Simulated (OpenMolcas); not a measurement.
**SiH2Br2: single-point calculation (part 1 of 2)**

SiH2Br2, multiplicity 3, SMILES Br[SiH2]Br, computed with M06-2X/def2-SVP, UKS (OpenMolcas 26.06).

The geometry is that of the parent species in another charge or spin state. The geometry comes from this level: PBE0-D4/def2-TZVP.

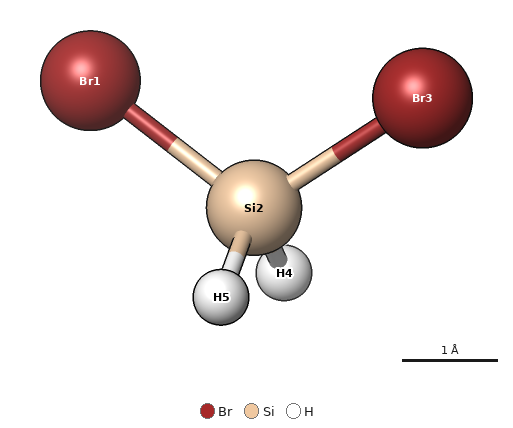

Figure 1. The structure as given in the input (ball-and-stick view, seen at a tilt; atoms are numbered from 1 in the order of the input). Bond lengths as drawn: Br–Si 2.21 Å and H–Si 1.48 Å.

**Input**
```
&GATEWAY
BasLib
$CurrDir
Coord
input.xyz
Basis
def2-SVP
Group
NoSym
&SEWARD
GridInput
Grid=UltraFine
End of Grid
&SCF
UHF
Spin
3
KSDFT
M062X
Thresholds
1e-10 1e-07 1e-07 1e-05
PrOrbitals
1 1
```

**File input.xyz**
```
5

Br    -1.672690    -1.239290     0.362310
Si     0.158230    -0.046290     0.054680
Br    -0.295570     1.814160    -1.042010
H      1.103430    -0.843230    -0.751710
H      0.706590     0.314640     1.376730
```

Machine: 1 thread of Arm Neoverse V1, 24 GiB of memory available, shared host.

Command:
```bash
export MOLCAS_MEM=1860
pymolcas mol.input > mol.log
```

**Output**
```
--- Start Module: gateway ---

                                              &GATEWAY

                       available to each process: 1.9 GB of memory, 1 thread

 Basis Set     1 Label: BR.DEF2-SVP
 Basis set is read from library:.
 basistype.tbl is not found

 Basis Set     2 Label: SI.DEF2-SVP
 Basis set is read from library:.
 basistype.tbl is not found

 Basis Set     3 Label: BR.DEF2-SVP
 Basis set is read from library:.
 basistype.tbl is not found

 Basis Set     4 Label: H.DEF2-SVP
 Basis set is read from library:.
 basistype.tbl is not found

++    Symmetry information:
      ---------------------

                    Character Table for C1

                             E
                    a        1  x, y, xy, Rz, z, xz, Ry, yz, Rx, I
--

++    Basis set information:
      ----------------------

      Basis set label: BR.DEF2-SVP.........

      Electronic valence basis set:
      ------------------
      Associated Effective Charge  35.000000 au
      Associated Actual Charge     35.000000 au
      Nuclear Model: Point charge

      Shell  nPrim  nBasis  Cartesian Spherical Contaminant
         s      14       5        X
         p      10       4        X
         d       6       3                 X

      Basis set label: SI.DEF2-SVP.........

      Electronic valence basis set:
      ------------------
      Associated Effective Charge  14.000000 au
      Associated Actual Charge     14.000000 au
      Nuclear Model: Point charge

      Shell  nPrim  nBasis  Cartesian Spherical Contaminant
         s      10       4        X
         p       7       3        X
         d       1       1                 X

      Basis set label: BR.DEF2-SVP.........

      Electronic valence basis set:
      ------------------
      Associated Effective Charge  35.000000 au
      Associated Actual Charge     35.000000 au
      Nuclear Model: Point charge

      Shell  nPrim  nBasis  Cartesian Spherical Contaminant
         s      14       5        X
         p      10       4        X
         d       6       3                 X

      Basis set label: H.DEF2-SVP.........

      Electronic valence basis set:
      ------------------
      Associated Effective Charge   1.000000 au
      Associated Actual Charge      1.000000 au
      Nuclear Model: Point charge

      Shell  nPrim  nBasis  Cartesian Spherical Contaminant
         s       4       2        X
         p       1       1        X
--

++    Molecular structure info:
      -------------------------

                    ************************************************
                    **** Cartesian Coordinates / bohr, angstrom ****
                    ************************************************

     Center  Label                x              y              z                     x              y              z
        1      BR1             -3.160926      -2.341919       0.684667             -1.672690      -1.239290       0.362310
        2      SI2              0.299011      -0.087475       0.103330              0.158230      -0.046290       0.054680
        3      BR3             -0.558546       3.428266      -1.969114             -0.295570       1.814160      -1.042010
        4      H4               2.085180      -1.593474      -1.420526              1.103430      -0.843230      -0.751710
        5      H5               1.335262       0.594583       2.601643              0.706590       0.314640       1.376730

                    ***************************************
                    *    InterNuclear Distances / bohr    *
                    ***************************************

               1 BR1           2 SI2           3 BR3           4 H4            5 H5
    1 BR1      0.000000
    2 SI2      4.170328        0.000000
    3 BR3      6.863669        4.170235        0.000000
    4 H4       5.702073        2.789367        5.701588        0.000000
    5 H5       5.702065        2.789370        5.701585        4.639807        0.000000

                    *******************************************
                    *    InterNuclear Distances / angstrom    *
                    *******************************************

               1 BR1           2 SI2           3 BR3           4 H4            5 H5
    1 BR1      0.000000
    2 SI2      2.206842        0.000000
    3 BR3      3.632097        2.206794        0.000000
    4 H4       3.017407        1.476070        3.017150        0.000000
    5 H5       3.017403        1.476071        3.017149        2.455280        0.000000

                    **************************************
                    *    Valence Bond Angles / degree    *
                    **************************************
                          Atom centers                 Phi
                      4 H4       2 SI2      5 H5       112.55
--

            Nuclear Potential Energy            448.27926271 au

--- Stop Module: gateway /rc=_RC_ALL_IS_WELL_ ---

--- Start Module: seward ---

                                              &SEWARD

                       available to each process: 1.9 GB of memory, 1 thread

               SEWARD will generate:
                  Multipole Moment integrals up to order  2
                  Kinetic Energy integrals
                  Nuclear Attraction integrals (point charge)
                  One-Electron Hamiltonian integrals
                  Velocity integrals
                  Orbital angular momentum around ( -1.4999   0.4381  -0.5179 )
                  Velocity quadrupole around ( -1.4999   0.4381  -0.5179 )
                  Two-Electron Repulsion integrals

                   Integrals are discarded if absolute value <: 1.00E-14
                   Integral cutoff threshold is set to       <: 1.00E-16

            Nuclear Potential Energy            448.27926271 au

      Basis set specifications :
      Symmetry species         a
      Basis functions           92

--- Stop Module: seward /rc=_RC_ALL_IS_WELL_ ---
--- Module seward spent 2 seconds ---

--- Start Module: scf ---

                                                &SCF

                       available to each process: 1.9 GB of memory, 1 thread

++    Input section:
      --------------

      Header of the integral files:

      Cartesian coordinates in angstrom:
      -----------------------------------------------------
      No.  Label        X            Y            Z
      -----------------------------------------------------
       1   BR1       -1.67269000  -1.23929000   0.36231000
       2   SI2        0.15823000  -0.04629000   0.05468000
       3   BR3       -0.29557000   1.81416000  -1.04201000
       4   H4         1.10343000  -0.84323000  -0.75171000
       5   H5         0.70659000   0.31464000   1.37673000
      -----------------------------------------------------
      Nuclear repulsion energy =  448.27926271
--

++    Orbital specifications:
      -----------------------

      Symmetry species               1
                                     a
      Frozen orbitals                0
      Start temperature = 0.500
      End temperature   = 0.010
      Temperature Factor= 0.460
      Deleted orbitals               0
      Total number of orbitals      92
      Number of basis functions     92
--

      Molecular charge                           0.000

      Numerical integration parameters
      --------------------------------
      Radial quadrature type:                         MHL
      Size of radial grid:                            99
      Lebedev angular grid:                           41
      Angular grid pruned with the crowding factor:  1.00E+10
                                 and fading factor:  1.00E+01
      Screening threshold for integral computation:   1.00E-11
      Radial quadrature accuracy:                     1.00E-25
      Maximum batch size:                             128
      AO values are stored on disk
      The same grid will be used for all iterations.

      DFT functional specifications
      -----------------------------
      Using Libxc version: 6.2.2
      Please cite the following reference:
      S. Lehtola, C. Steigemann, M. J.T. Oliveira, and M. A.L. Marques.,  SoftwareX 7, 1–5 (2018) doi:10.1016/j.softx.2017.11.002

      * Minnesota M06-2X hybrid exchange functional
        - Y. Zhao and D. G. Truhlar.,  Theor. Chem. Acc. 120, 215 (2008) doi:10.1007/s00214-007-0310-x
      * Minnesota M06-2X correlation functional
        - Y. Zhao and D. G. Truhlar.,  Theor. Chem. Acc. 120, 215 (2008) doi:10.1007/s00214-007-0310-x

++    Optimization specifications:
      ----------------------------

      SCF Algorithm: Conventional USCF
      D(i)-D(i-1) density differences are used
      Number of density matrices in core                 5
      Maximum number of NDDO SCF iterations            400
      Maximum number of HF SCF iterations              400
      Threshold for SCF energy change             1.00E-10
      Threshold for density matrix                1.00E-07
      Threshold for Fock matrix                   1.00E-07
      Threshold for linear dependence             1.00E-09
      Threshold at which DIIS is turned on        1.50E-01
      Maximum depth in the DIIS procedure                5
      Maximum depth in the BFGS Hessian update          30
      Threshold at which QNR/C2DIIS is turned on  7.50E-02
      Threshold for Norm(delta) (QNR/C2DIIS)      1.00E-05
      All orbitals punched on: UHFORB
--

      Input vectors read from INPORB
      Orbital file label: *Guess orbitals

++ Convergence information
                               UHF M062X      iterations: Energy and convergence statistics

Iter     Tot. M062X      One-elec.       Two-elec.     Energy      Max Dij or  Max Fij      DNorm      TNorm      AccCon     Time
         Energy          Energy          Energy        Change      Delta Norm                                                in Sec.

 The total and one-electron energies are shifted by a value of      5000. a.u.

   1  -434.578583328 -3536.781686126  2653.923840083   0.00E+00    2.16E-01*   1.12E+01*    1.71E+01   5.40E+02   None         2.
   2  -434.155461891 -3574.382156228  2691.947431622   4.23E-01*   1.30E-01*   1.26E-01*    1.17E+01   5.44E+02   EDIIS        2.
   3  -437.567491163 -3558.220591500  2672.373837623  -3.41E+00*   1.31E-01*   4.51E-02*    4.05E+00   5.42E+02   EDIIS        2.
   4  -438.052132274 -3554.778046674  2668.446651686  -4.85E-01*   5.27E-02*   2.35E-02*    2.98E+00   5.42E+02   EDIIS        2.
   5  -438.106887056 -3560.197060676  2673.810910905  -5.48E-02*   1.85E-01*   3.50E-02*    2.17E+00   5.42E+02   EDIIS        2.
   6  -438.150452451 -3556.071666105  2669.641950940  -4.36E-02*   7.07E-02*   1.83E-02*    1.95E+00   5.42E+02   EDIIS        2.
   7  -438.181589247 -3560.601561258  2674.140709296  -3.11E-02*   2.12E-01*   3.36E-02*    7.96E-01   5.42E+02   EDIIS        2.
   8  -438.182730611 -3556.166797179  2669.704803854  -1.14E-03*   1.76E-02*   1.51E-02*    5.78E-01   5.42E+02   EDIIS        2.

       Fermi aufbau procedure completed!
      nOcc(alpha)=   44
      nOcc(beta) =   42
```

Cost: the OpenMolcas run behind this (5 atoms in its input) took 64 s of wall time on one thread of Arm Neoverse V1. The machine was shared with other jobs.
